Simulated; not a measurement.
# Zone-centre vibrations of RbBr

RbBr in the cubic space group Fm3̄m; a = 6.926 Å. The modes were computed with r²SCAN by linear response, at the computed lattice constants. Each line is drawn with a width of 4 cm⁻¹, chosen for the plot; the lines are those of transverse modes, and the longitudinal ones of polar modes lie higher.

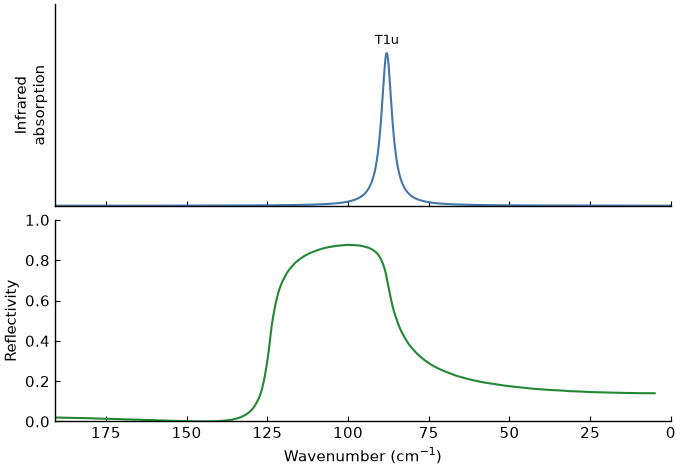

With two atoms in the primitive cell there are 3 optical modes. The two transverse ones lie at 88.0 cm⁻¹; the longitudinal one is lifted by its electric field. The vibrations raise the dielectric constant from 2.41 (electrons alone) to 4.80. By the Lyddane–Sachs–Teller relation the longitudinal partner of the single infrared mode then lies at 124 cm⁻¹. More than 80 % of the light is reflected from about 90 to 115 cm⁻¹: the reststrahlen band. The reflectivity treats each mode as an oscillator whose damping is assumed to be 2 % of its frequency.

Measured cost: 29 s on 4 threads of Arm Neoverse V2, shared host (DFPT phonons, r2SCAN, RbBr, 2 atoms, k-mesh 8×8×8, cutoff 500 eV).
